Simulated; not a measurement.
# How the atoms sit in SiP₂

SiP₂ in the cubic space group Pa3̄, a = 5.744 Å. The picture shows the structure after relaxing cell and atoms with PBE.

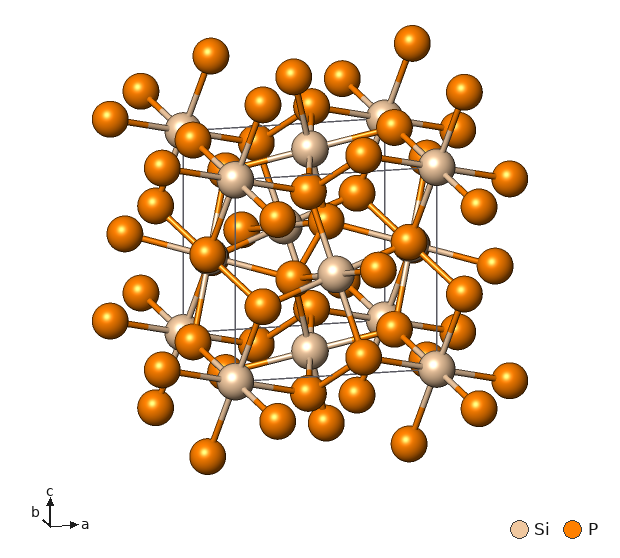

Thin lines mark the conventional cell. Atoms beyond the cell are drawn where they complete the neighbours of those inside.

**How many P atoms surround each Si, and how are they arranged?** Six P, at the corners of an octahedron, 2.41 Å away.

**And seen from P: to which atoms is it bound?** To one P and three Si.

Measured cost: 12 s on 4 threads of Intel Xeon Platinum 8375C at 2.90GHz (Ice Lake), shared host (cell relaxation, PBE, SiP2, 12 atoms, k-mesh 6×6×6, cutoff 420 eV).
